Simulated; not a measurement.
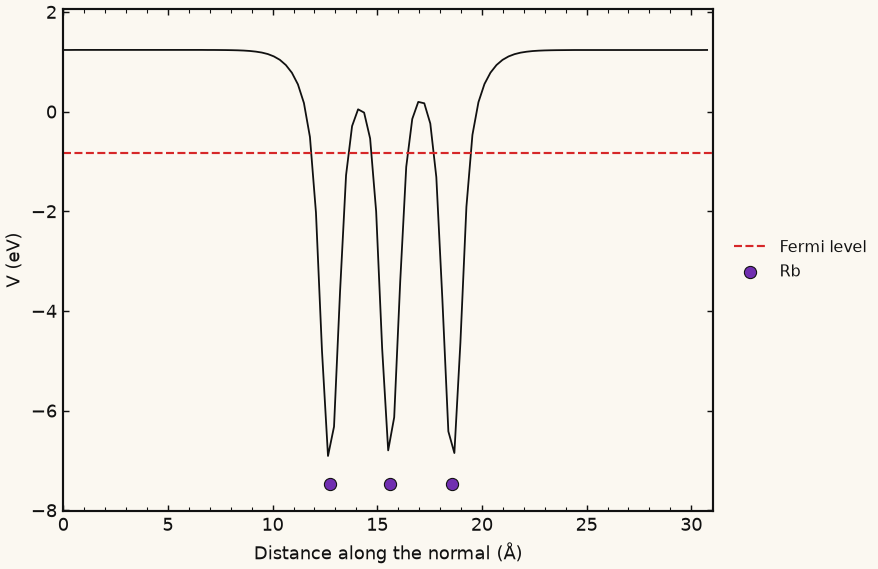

Plane-averaged electrostatic potential energy of an electron across the slab; circles at the bottom mark the heights of the atoms.

System: Rb (slab), 3 atoms in the cell.

```yaml
crystal:
  lattice:
    - [5.43845, 0.00000, 0.00000]
    - [0.00000, 5.43845, 0.00000]
    - [0.00000, 0.00000, 31.04431]
  atoms:
    - { symbol: Rb, position: [0.00000, 0.50000, 0.52134] }
    - { symbol: Rb, position: [0.50000, 0.00000, 0.61367] }
    - { symbol: Rb, position: [0.00000, 0.50000, 0.70962] }
```

Computed with an electronic-structure code: DFT PBEsol, scalar-relativistic, plane waves, PAW, no spin polarisation, 7×7×1 k mesh, 420 eV cutoff.

**Read off the work function of each face.**

The work function is 2.07 eV, the same on both faces. The two vacuum levels agree, so the slab has no net dipole along its normal.

**How thick are slab and vacuum?**

The outermost atoms are 5.8 Å apart, which leaves 25.2 Å of vacuum in a cell 31.0 Å high.

Timing: the PBEsol single point behind this (3 atoms in its input) took 8.6 s of wall time on 4 threads of Intel Xeon Platinum 8259CL (Skylake/Cascade Lake), with a peak memory of 1.1 GiB. The host was shared, and the program was a development build.
